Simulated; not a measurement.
## Charge state 0 of H_O in MgO (Fm-3m)

Wanted: the geometry of H_O at charge 0 in MgO (Fm-3m), and the states that it brings. We take a cell of 54 host atoms with 1 O taken out and 1 H put in.

Main program and level: unnamed code; plane-wave PAW DFT, r2SCAN; relaxation and single points of a defect supercell.

### Step 1. Starting point

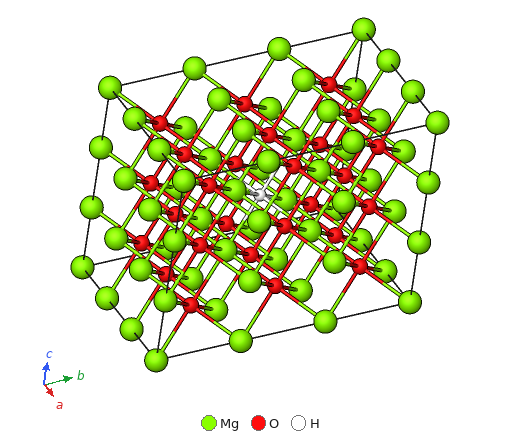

The cell as given, slightly off an axis (magnesium green, oxygen red, hydrogen white). Bonds to atoms that aren't drawn are left out. Some periodic images of atoms are drawn too.

The cell holds 54 atoms: 27 Mg, 26 O and 1 H. Its edges and angles: a = 8.925 Å, b = 8.925 Å, c = 8.925 Å, α = 60.0°, β = 60.0°, γ = 60.0°. It derives from MgO (space group Fm-3m). Nearest the centre at fractional (0.500, 0.500, 0.500): H28 at 0.00 Å, Mg51 at 2.10 Å, Mg47 at 2.10 Å, Mg35 at 2.10 Å, Mg45 at 2.10 Å, Mg29 at 2.10 Å, Mg33 at 2.10 Å, O30 at 2.98 Å.

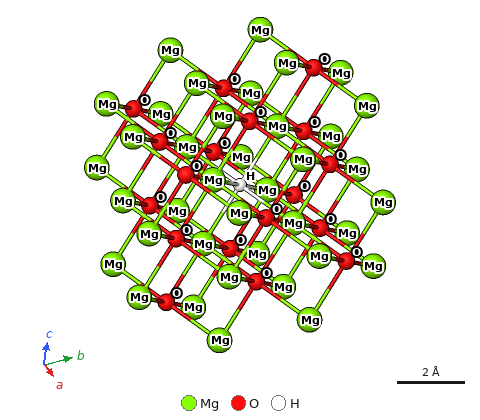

The atoms within 5 Å of the centre.

As a file:

```xyz
54
Lattice="0.0000 6.3112 6.3112 6.3112 0.0000 6.3112 6.3112 6.3112 0.0000" Properties=species:S:1:pos:R:3 pbc="T T T"
Mg    0.0000    0.0000    0.0000
O     2.1037    2.1037    2.1037
Mg    2.1037    2.1037    0.0000
O     4.2075    4.2075    2.1037
Mg    4.2075    4.2075    0.0000
O     6.3112    6.3112    2.1037
Mg    2.1037    0.0000    2.1037
O     4.2075    2.1037    4.2075
Mg    4.2075    2.1037    2.1037
O     6.3112    4.2075    4.2075
Mg    6.3112    4.2075    2.1037
O     8.4150    6.3112    4.2075
Mg    4.2075    0.0000    4.2075
O     6.3112    2.1037    6.3112
Mg    6.3112    2.1037    4.2075
O     8.4150    4.2075    6.3112
Mg    8.4150    4.2075    4.2075
O    10.5187    6.3112    6.3112
Mg    0.0000    2.1037    2.1037
O     2.1037    4.2075    4.2075
Mg    2.1037    4.2075    2.1037
O     4.2075    6.3112    4.2075
Mg    4.2075    6.3112    2.1037
O     6.3112    8.4150    4.2075
Mg    2.1037    2.1037    4.2075
O     4.2075    4.2075    6.3112
Mg    4.2075    4.2075    4.2075
H     6.3112    6.3112    6.3112
Mg    6.3112    6.3112    4.2075
O     8.4150    8.4150    6.3112
Mg    4.2075    2.1037    6.3112
O     6.3112    4.2075    8.4150
Mg    6.3112    4.2075    6.3112
O     8.4150    6.3112    8.4150
Mg    8.4150    6.3112    6.3112
O    10.5187    8.4150    8.4150
Mg    0.0000    4.2075    4.2075
O     2.1037    6.3112    6.3112
Mg    2.1037    6.3112    4.2075
O     4.2075    8.4150    6.3112
Mg    4.2075    8.4150    4.2075
O     6.3112   10.5187    6.3112
Mg    2.1037    4.2075    6.3112
O     4.2075    6.3112    8.4150
Mg    4.2075    6.3112    6.3112
O     6.3112    8.4150    8.4150
Mg    6.3112    8.4150    6.3112
O     8.4150   10.5187    8.4150
Mg    4.2075    4.2075    8.4150
O     6.3112    6.3112   10.5187
Mg    6.3112    6.3112    8.4150
O     8.4150    8.4150   10.5187
Mg    8.4150    8.4150    8.4150
O    10.5187   10.5187   10.5187
```

The host's dielectric constants go in as inputs: 3.24 for the electrons alone, 10.37 with the ions, from a response run on this crystal (DFPT, PBEsol) at that run's own cell.

The cell's shortest repeat is 8.9 Å.

The run is spin-polarised, with the moment locked to 1 μB.

### Step 2. Relaxation, r2SCAN

Each atom starts 0.05 Å or so off its site in a random direction: a symmetric start keeps its symmetry, and would miss off-centre moves and Jahn–Teller distortions. Forces are taken at one point at (¼, ¼, ¼). The electron count is odd, so at least one spin is unpaired; this run locks the moment at 1 μB.

q0_M1.relax/input.yaml reads:

```yaml
crystal:
  lattice:
    - [0.0, 2.10374764, 2.10374764]
    - [2.10374764, 0.0, 2.10374764]
    - [2.10374764, 2.10374764, 0.0]
  atoms:
    - { symbol: Mg, position: [0.0, 0.0, 0.0] }
    - { symbol: O, position: [0.5, 0.5, 0.5] }
  supercell: [3, 3, 3]
  defects: [{ substitution: { at: 27, symbol: H } }]
basis:
  ecutwfc: 500
  xc_grid: 2
hamiltonian:
  xc: r2scan
  pseudopotentials: { kind: paw, paw: { folder: soft_1 } }
kpoints:
  mp_grid: { grid: [1, 1, 1], shift: [0.25, 0.25, 0.25] }
magnetization:
  spin_polarized: true
  initial_magnetization: 1
  spin_locking: { lock_magnetization: hard }
scf:
  occupations: { method: fixed }
  max_iter: 60
output:
  forces: true
  charged_corrections: { epsilon: 3.24, static_epsilon: 10.37 }
relax:
  f_tol: 0.02
  max_steps: 80
  random_displacement: { amplitude: 0.05, seed: 9509 }
checkpoint:
  write: "../q0_M1.relax.run"
  compress: false
  write_wavefunctions: true
  write_every: 100000
```

Command:

```sh
> dft run input.yaml --threads 4 --pin off --max-ram 7536MiB --backend cpu --events-out ev --progress --plain --runs-dir out
```

Numbers of over 12 decimals in the logs are rounded to 6 here.

Log:

```text
[... repeated set-up lines and file paths are left out, and long positions are rounded to six places ...]
Warning: This run holds its total moment fixed (magnetization.spin_locking.lock_magnetization: hard) and mixes its density by anderson or broyden (scf.mixing.algorithm, typed or taken by auto). [...]
Engine: dft, aarch64-unknown-linux-gnu
Pseudopotentials: kind: paw
Pseudopotential: Mg, paw, valence charge 10, recommended cutoff 500 eV (meta_gga), soft_1/Mg.paw
Pseudopotential: O, paw, valence charge 6, recommended cutoff 500 eV (meta_gga), soft_1/O.paw
Pseudopotential: H, paw, valence charge 1, recommended cutoff 500 eV (meta_gga), soft_1/H.paw
Functional definition: r2SCAN
  parameter k0 = 0.174
  parameter k1 = 0.065
  parameter a1 = 4.9479
  exchange = r2scan_x(k0 = k0, k1 = k1, a1 = a1)
  correlation = r2scan_c
Crystal: 54 atoms, lattice volume = 502.776 Å³
Basis set: ecut = 500 eV, 12675 PW (Γ), exchange–correlation on 144×144×144 points (8 copies of the dense FFT grid, shifted against one another)
Bands: 268, of which v1, the nominal top of the filled ones, is band 214 counted from 1 (213 counted from 0)
Symmetry: 1 space group operations
k-points: 1
Non-local potential: Mg, projectors of the file, l = 0: 3, l = 1: 2, l = 2: 1
Non-local potential: O, projectors of the file, l = 0: 2, l = 1: 2, l = 2: 1
Non-local potential: H, projectors of the file, l = 0: 2, l = 1: 1
PAW form: soft (Blöchl's): semilocal exchange-correlation on the pseudo side does not see the compensation charge
PAW frozen core: Mg, regenerated for the run's functional (the file was generated under x = pbe(κ = 0.804, μ = 0.219515), c = pbe(β = 0.066725))
PAW frozen core: O, regenerated for the run's functional (the file was generated under x = pbe(κ = 0.804, μ = 0.219515), c = pbe(β = 0.066725))
PAW one-centre angular grid: Mg, 302 points (default); XC on 224 Gauss nodes
PAW one-centre angular grid: O, 302 points (default); XC on 160 Gauss nodes
PAW one-centre angular grid: H, 302 points (default); XC on 160 Gauss nodes
Initial density: superposition of atomic densities (chi_scale 0.1, normalization cell, long waves kept (reshape's long-wave potential 0.31 eV rms))
Starting moments: Σ|m| = 1 μB on 54 of 54 sites
Initial wavefunctions: pseudopotential atomic-orbital guess
Functional: x = r2scan, c = r2scan; τ floored in thin density (d = 2e-4 eV/Å³)
SCF iter   1: F=—  HF=-66883.608124 eV  |F-HF|=—  |Δ(HF+E_count)|=         —  Δρ=4.14e-2 (↑3.79e-2 ↓4.14e-2)  dr2=1.76e1  dr2_τ=4.20e-1  dr2_m=5.49e-2  M=1.000 μB ∫|m|=1.004 μB  β_m=1.20  ethr=3.10e-3  ⟨swp⟩=5.0  Hψ=1532  notcnv=0  defer=102
preconditioner: auto → Resta (q_TF=auto, 2.655 Å⁻¹)  ε∞=3.0  [insulator: Δε(μ)=0.372 eV  Ē_g=16.899 eV  n_scr=168 (ndim 8)  ℏωp=24.1 eV  f_vac=0.000  ε∞_Penn≈3.0]
spin=Collinear: Resta preconditioning applied to the charge; magnetization (m = ρ↑ − ρ↓) channel mixes plain (no charge-response kernel on spin).
SCF iter   2: F=—  HF=-66889.399600 eV  |F-HF|=—  |Δ(HF+E_count)|=    5.79e0  Δρ=2.81e-2 (↑2.81e-2 ↓2.74e-2)  dr2=9.73e0  dr2_τ=8.31e-2  dr2_m=6.86e-3  M=1.000 μB ∫|m|=1.086 μB  β_m=1.20  ethr=3.10e-3  ⟨swp⟩=3.0  Hψ=979  notcnv=0  defer=102  κ⁻¹=1.0e0(r=1)
SCF iter   3: F=—  HF=-66892.903447 eV  |F-HF|=—  |Δ(HF+E_count)|=    3.50e0  Δρ=9.29e-3 (↑8.13e-3 ↓9.29e-3)  dr2=1.10e0  dr2_τ=3.61e-2  dr2_m=1.73e-2  M=1.000 μB ∫|m|=1.145 μB  β_m=1.20  ethr=2.28e-3  ⟨swp⟩=2.5  Hψ=887  notcnv=0  defer=103  κ⁻¹=1.0e-1(r=2)
SCF iter   4: F=—  HF=-66894.009361 eV  |F-HF|=—  |Δ(HF+E_count)|=    1.11e0  Δρ=4.40e-3 (↑4.23e-3 ↓4.40e-3)  dr2=2.36e-1  dr2_τ=3.15e-3  dr2_m=6.29e-3  M=1.000 μB ∫|m|=1.086 μB  β_m=1.20  ethr=2.58e-4  ⟨swp⟩=4.0  Hψ=974  notcnv=0  defer=105  κ⁻¹=2.1e-2(r=3)
SCF iter   5: F=—  HF=-66894.035979 eV  |F-HF|=—  |Δ(HF+E_count)|=   2.66e-2  Δρ=3.09e-3 (↑3.09e-3 ↓3.00e-3)  dr2=1.56e-1  dr2_τ=1.81e-3  dr2_m=3.61e-4  M=1.000 μB ∫|m|=1.064 μB  β_m=1.20  ethr=5.53e-5  ⟨swp⟩=3.0  Hψ=602  notcnv=0  defer=105  κ⁻¹=2.1e-3(r=4)
SCF iter   6: F=—  HF=-66894.086106 eV  |F-HF|=—  |Δ(HF+E_count)|=   5.01e-2  Δρ=1.23e-3 (↑1.23e-3 ↓1.08e-3)  dr2=1.36e-2  dr2_τ=2.94e-4  dr2_m=1.80e-3  M=1.000 μB ∫|m|=1.054 μB  β_m=1.20  ethr=3.66e-5  ⟨swp⟩=3.0  Hψ=872  notcnv=0  defer=105  κ⁻¹=8.4e-4(r=5)
SCF iter   7: F=—  HF=-66894.099174 eV  |F-HF|=—  |Δ(HF+E_count)|=   1.31e-2  Δρ=8.73e-4 (↑8.73e-4 ↓5.71e-4)  dr2=1.08e-2  dr2_τ=8.89e-5  dr2_m=4.31e-4  M=1.000 μB ∫|m|=1.062 μB  β_m=1.20  ethr=3.19e-6  ⟨swp⟩=2.0  Hψ=735  notcnv=0  defer=105  κ⁻¹=2.0e-4(r=6)
SCF iter   8: F=—  HF=-66894.101877 eV  |F-HF|=—  |Δ(HF+E_count)|=   2.70e-3  Δρ=2.87e-4 (↑2.87e-4 ↓2.60e-4)  dr2=1.11e-3  dr2_τ=1.65e-5  dr2_m=2.65e-5  M=1.000 μB ∫|m|=1.067 μB  β_m=1.20  ethr=2.53e-6  ⟨swp⟩=3.0  Hψ=600  notcnv=0  defer=105  κ⁻¹=6.2e-5(r=7)
SCF iter   9: F=—  HF=-66894.103509 eV  |F-HF|=—  |Δ(HF+E_count)|=   1.63e-3  Δρ=1.45e-4 (↑1.43e-4 ↓1.45e-4)  dr2=1.68e-4  dr2_τ=5.79e-6  dr2_m=6.74e-7  M=1.000 μB ∫|m|=1.067 μB  β_m=1.20  ethr=2.60e-7  ⟨swp⟩=2.0  Hψ=649  notcnv=0  defer=105  κ⁻¹=1.2e-5(r=8)
SCF iter  10: F=—  HF=-66894.103847 eV  |F-HF|=—  |Δ(HF+E_count)|=   3.38e-4  Δρ=6.91e-5 (↑6.91e-5 ↓6.53e-5)  dr2=3.44e-5  dr2_τ=1.21e-6  dr2_m=5.29e-7  M=1.000 μB ∫|m|=1.066 μB  β_m=1.20  ethr=3.93e-8  ⟨swp⟩=2.0  Hψ=858  notcnv=0  defer=105  κ⁻¹=3.2e-6(r=8)
SCF iter  11: F=—  HF=-66894.103921 eV  |F-HF|=—  |Δ(HF+E_count)|=   7.41e-5  Δρ=2.57e-5 (↑2.52e-5 ↓2.57e-5)  dr2=7.10e-6  dr2_τ=1.55e-7  dr2_m=5.77e-8  M=1.000 μB ∫|m|=1.066 μB  β_m=1.20  ethr=2.34e-9  ⟨swp⟩=4.0  Hψ=1479  notcnv=0  κ⁻¹=4.7e-6(r=8)
SCF iter  12: F=-66894.103929 eV  HF=-66894.103927 eV  |F-HF|=1.31e-6  |Δ(HF+E_count)|=   6.56e-6  Δρ=1.10e-5 (↑1.07e-5 ↓1.10e-5)  dr2=1.79e-6  dr2_τ=2.32e-8  dr2_m=1.52e-8  M=1.000 μB ∫|m|=1.066 μB  ethr=1.66e-9  ⟨swp⟩=3.0  Hψ=1382  notcnv=0
SCF 1 converged in 12 iterations: F = -66894.103929 eV  dr2 = 1.79e-6
  greatest PAW one-centre occupation: 1.000 electrons in one spin orbital (limit 2), on the Mg atom at site 10 (counted from 0), in its partial waves of l = 0
relax step   1: F+E_penalty+E_count = -66894.10392860 eV  Δ(F+E_penalty+E_count) = +0.000e0 eV  max|allowed force component| = 1.357e0 eV/Å  Δτ_max = 0.0000 Å  (12 SCF iters, dr2 threshold 1.00e-5 eV, accepted)
[... the SCF cycles and remarks between the steps are left out from here to the last step ...]
relax step   2: F+E_penalty+E_count = -66894.96005140 eV  Δ(F+E_penalty+E_count) = -8.561e-1 eV  max|allowed force component| = 5.681e-1 eV/Å  Δτ_max = 0.0919 Å  (8 SCF iters, dr2 threshold 1.00e-4 eV, accepted)
[...]
relax step   6: F+E_penalty+E_count = -66895.43288466 eV  Δ(F+E_penalty+E_count) = -1.020e-2 eV  max|allowed force component| = 1.238e-1 eV/Å  Δτ_max = 0.1031 Å  (7 SCF iters, dr2 threshold 2.10e-5 eV, accepted)
relax step   7: F+E_penalty+E_count = -66895.44325489 eV  Δ(F+E_penalty+E_count) = -1.037e-2 eV  max|allowed force component| = 2.842e-2 eV/Å  Δτ_max = 0.0284 Å  (7 SCF iters, dr2 threshold 3.45e-6 eV, accepted)
relax step   8: F+E_penalty+E_count = -66895.44351038 eV  Δ(F+E_penalty+E_count) = -2.555e-4 eV  max|allowed force component| = 2.319e-2 eV/Å  Δτ_max = 0.0054 Å  (7 SCF iters, accepted)
SCF iter   1: F=—  HF=-66895.442969 eV  |F-HF|=—  |Δ(HF+E_count)|=         —  Δρ=1.04e-4 (↑1.04e-4 ↓1.02e-4)  dr2=1.28e-4  dr2_τ=1.24e-4  dr2_m=2.11e-6  M=1.000 μB ∫|m|=1.079 μB  β_m=1.20  ethr=2.82e-7  ⟨swp⟩=5.0  Hψ=1058  notcnv=0  defer=105
SCF iter   2: F=—  HF=-66895.442991 eV  |F-HF|=—  |Δ(HF+E_count)|=   2.17e-5  Δρ=7.54e-5 (↑7.54e-5 ↓7.37e-5)  dr2=7.01e-5  dr2_τ=1.01e-6  dr2_m=1.06e-7  M=1.000 μB ∫|m|=1.079 μB  β_m=1.20  ethr=2.99e-8  ⟨swp⟩=2.0  Hψ=980  notcnv=0  defer=104  κ⁻¹=1.0e0(r=1)
SCF iter   3: F=—  HF=-66895.443560 eV  |F-HF|=—  |Δ(HF+E_count)|=   5.69e-4  Δρ=3.62e-5 (↑3.44e-5 ↓3.62e-5)  dr2=1.57e-5  dr2_τ=2.37e-7  dr2_m=5.08e-8  M=1.000 μB ∫|m|=1.079 μB  β_m=1.20  ethr=1.64e-8  ⟨swp⟩=2.0  Hψ=844  notcnv=0  defer=101  κ⁻¹=1.5e-1(r=2)
SCF iter   4: F=—  HF=-66895.443565 eV  |F-HF|=—  |Δ(HF+E_count)|=   5.52e-6  Δρ=9.74e-6 (↑7.94e-6 ↓9.74e-6)  dr2=1.33e-6  dr2_τ=1.08e-8  dr2_m=2.32e-8  M=1.000 μB ∫|m|=1.079 μB  β_m=1.20  ethr=3.68e-9  ⟨swp⟩=2.0  Hψ=849  notcnv=0  defer=101  κ⁻¹=5.3e-3(r=3)
SCF iter   5: F=—  HF=-66895.443566 eV  |F-HF|=—  |Δ(HF+E_count)|=   7.26e-7  Δρ=4.23e-6 (↑4.23e-6 ↓3.70e-6)  dr2=2.57e-7  dr2_τ=1.81e-9  dr2_m=4.80e-9  M=1.000 μB ∫|m|=1.079 μB  β_m=1.20  ethr=3.11e-10  ⟨swp⟩=2.5  Hψ=839  notcnv=0  defer=101  κ⁻¹=1.1e-3(r=4)
SCF iter   6: F=—  HF=-66895.443566 eV  |F-HF|=—  |Δ(HF+E_count)|=   9.25e-8  Δρ=2.24e-6 (↑1.89e-6 ↓2.24e-6)  dr2=6.03e-8  dr2_τ=5.58e-10  dr2_m=1.47e-9  M=1.000 μB ∫|m|=1.079 μB  β_m=1.20  ethr=2.34e-11  ⟨swp⟩=4.0  Hψ=1386  notcnv=0  κ⁻¹=3.5e-4(r=5)
SCF iter   7: F=-66895.443566 eV  HF=-66895.443566 eV  |F-HF|=4.22e-9  |Δ(HF+E_count)|=   2.53e-8  Δρ=9.59e-7 (↑9.59e-7 ↓8.23e-7)  dr2=8.60e-9  dr2_τ=1.59e-10  dr2_m=1.62e-10  M=1.000 μB ∫|m|=1.079 μB  ethr=1.41e-11  ⟨swp⟩=3.5  Hψ=1377  notcnv=0
SCF 9 converged in 7 iterations: F = -66895.443566 eV  dr2 = 8.60e-9
relax step   9: F+E_penalty+E_count = -66895.44356625 eV  Δ(F+E_penalty+E_count) = -5.587e-5 eV  max|allowed force component| = 8.281e-3 eV/Å  Δτ_max = 0.0033 Å  (7 SCF iters, accepted)
NSCF: frozen V_eff on 1 k-points
the band table was solved once a step of the walk had ended and its energy, with any forces and stress, was formed, with the checks that follow a solve (2238 applications of the Hamiltonian). They found nothing against the state; [...]
iter 1 solved again at ethr=2.00e-12 eV; its pass at ethr=3.10e-3 eV (dr2=8.52e-9 eV) is discarded
SCF iter   1: F=—  HF=-66895.443566 eV  |F-HF|=—  |Δ(HF+E_count)|=         —  Δρ=9.59e-7 (↑9.59e-7 ↓8.23e-7)  dr2=8.59e-9  dr2_τ=1.58e-10  dr2_m=1.62e-10  M=1.000 μB ∫|m|=1.079 μB  β_m=1.20  ethr=2.00e-12  ⟨swp⟩=2.5  Hψ=1772  notcnv=0
SCF iter   2: F=-66895.443566 eV  HF=-66895.443566 eV  |F-HF|=2.27e-9  |Δ(HF+E_count)|=   3.06e-9  Δρ=6.50e-7 (↑6.30e-7 ↓6.50e-7)  dr2=4.95e-9  dr2_τ=8.20e-11  dr2_m=1.08e-11  M=1.000 μB ∫|m|=1.079 μB  ethr=2.00e-12  ⟨swp⟩=2.5  Hψ=965  notcnv=0
SCF 10 converged in 2 iterations: F = -66895.443566 eV  dr2 = 4.95e-9
NSCF: frozen V_eff on 1 k-points
the band table was solved once a step of the walk had ended and its energy, with any forces and stress, was formed, with the checks that follow a solve (1561 applications of the Hamiltonian). They found nothing against the state; [...]
SCF converged after 2 iterations
Stability not checked: this state was not tested for a lower state beside it, because the mixer in use, unlike msr1, does not test its closes by its own steps (another_mixer; see scf.mixing.algorithm and scf.lower_state_search)
Magnetization: 1.0000 μB (214.0000 up, 213.0000 down)
Absolute magnetization: 1.0720 μB (∫|ρ↑−ρ↓|, with the PAW one-centre terms)
Spin contamination: 0.0049 ħ² per cell (⟨S²⟩ above its minimum at these occupations)
Per-site moments (μB) at R_I (Å): [(0.00049508, 0.864613), (0.00101127, 0.866407), (0.000573859, 0.863116), [... 51 left out ...]
Free energy (F): -66895.443566 eV
Harris-Foulkes:  -66895.443566 eV  (|F-HF|=2.27e-9)
Internal energy: -66895.443566 eV  (E = F + TS)
E sigma→0 (E₀):  -66895.443566 eV
Fermi energy:    12.623720 (↑ 12.623720, ↓ 7.492153) eV
--- Per-component energies (eV) ---
  E_band       = -8485.438426
  E_kinetic    = 6450.550297
  E_local      = -46025.687175  (includes V_loc(G=0)·N_el)
  E_nonlocal   = 6610.183864
  E_hartree    = 15364.651446
  E_xc         = -2603.134072
  E_vxc        = -3749.246594  (∫ρ·V_xc dr)
  E_paw        = -12504.428469  (= ΣΔE_a)
  E_vpaw       = -2739.493233  (= ΣTr[D̂ρ^β])
  E_aug_tail   = 0.007173  (compensation charges beyond the density's cutoff)
  E_vtau       = 238.944457  (kinetic-family band-sum trace: ∫τ·v_τ [+ j·A + Jᵃ·Aᵃ] dr)
  E_ewald      = -34186.048542
  E_core_change = -1.538087  (= ΣΔE_core)
  E_smearing   = -0.000000  (= −TS)
  E_closure    = -0.000000  (closes the sum)
  Σ components = -66895.443566   (vs F -66895.443566, Δ=0.00e0)
--- Forces (eV/Å), atoms counted from 1 ---
  atom   1  Mg    -0.00131213    -0.00237293    -0.00190815
  atom   2  O     -0.00072944    -0.00092816    -0.00169056
  [... 9 atoms left out ...]
  atom  12  O     -0.00386918     0.00059792     0.00304987
  [... 15 atoms left out ...]
  atom  28  H      0.00232893    -0.00179874     0.00260774
  atom  29  Mg    -0.00317040    -0.00260787     0.00249382
  atom  30  O      0.00122807     0.00098247    -0.00535379
  [... 1 atom left out ...]
  atom  32  O     -0.00305968     0.00305477    -0.00453810
  atom  33  Mg    -0.00076890     0.00250875    -0.00485924
  [... 1 atom left out ...]
  atom  35  Mg    -0.00022434     0.00266761     0.00688407
  [... 9 atoms left out ...]
  atom  45  Mg     0.00317362     0.00017789    -0.00449216
  [... 1 atom left out ...]
  atom  47  Mg     0.00272295    -0.00157697     0.00474515
  [... 3 atoms left out ...]
  atom  51  Mg     0.00827268     0.00607775    -0.00110079
  [... 3 atoms left out ...]
  max |Σ_I F_I| component: 3.77e-2 eV/Å
--- Band table (eV) ---
  k-point 0 ↑: bands = ["-67.4109", "-67.4094", "-67.4088", "-67.4085", [... 260 left out ...] "21.2200", "21.2482", "21.2483", "21.3337"]
  k-point 0 ↓: bands = ["-67.4103", "-67.4088", "-67.4082", "-67.4079", [... 260 left out ...] "21.2758", "21.2759", "21.2872", "21.3659"]
--- Relaxed structure (9 steps of the walk, 9 accepted, 0 SCFs on fresh bases) ---
  F+E_penalty+E_count = -66895.44356625 eV   max|allowed force component| = 8.281e-3 eV/Å
  atoms:
    - { symbol: Mg, position: [-0.001464, 0.000239, 0.000402] }
    - { symbol: O, position: [0.164785, 0.166512, 0.166615] }
    [... 9 atoms left out ...]
    - { symbol: O, position: [0.167948, 0.500309, 0.830943] }
    [... 15 atoms left out ...]
    - { symbol: H, position: [0.525712, 0.527166, 0.527596] }
    - { symbol: Mg, position: [0.328212, 0.329906, 0.665287] }
    - { symbol: O, position: [0.498306, 0.499985, 0.837552] }
    [... 1 atom left out ...]
    - { symbol: O, position: [0.498611, 0.830872, 0.169759] }
    - { symbol: Mg, position: [0.328221, 0.665190, 0.329990] }
    [... 1 atom left out ...]
    - { symbol: Mg, position: [0.330897, 0.671630, 0.671803] }
    [... 9 atoms left out ...]
    - { symbol: Mg, position: [0.663481, 0.329910, 0.329985] }
    [... 1 atom left out ...]
    - { symbol: Mg, position: [0.670013, 0.332512, 0.671816] }
    [... 3 atoms left out ...]
    - { symbol: Mg, position: [0.669975, 0.671605, 0.332678] }
    [... 3 atoms left out ...]
```

The job ended after 3.9 min (4 threads of Arm Neoverse V1, shared host; peak memory 2.3 GiB).

(Continued in part 2 of 2.)

[Logs are printed without paths, hosts, clocks, repeated set-up lines and the standing remarks that a program may print on its own settings, such as how far it seeks lower states.]

[Hosts, paths, dates, database ids (printed as entryN), source tags and the programs' standing remarks are cut or masked in the printed files.]

[A defect's name tells the site on which it was built; relaxed atoms can leave that site.]

[For some hosts the program warned that the k-mesh of the response run may be too coarse for force constants and the static dielectric constant; such warnings are not shown here.]
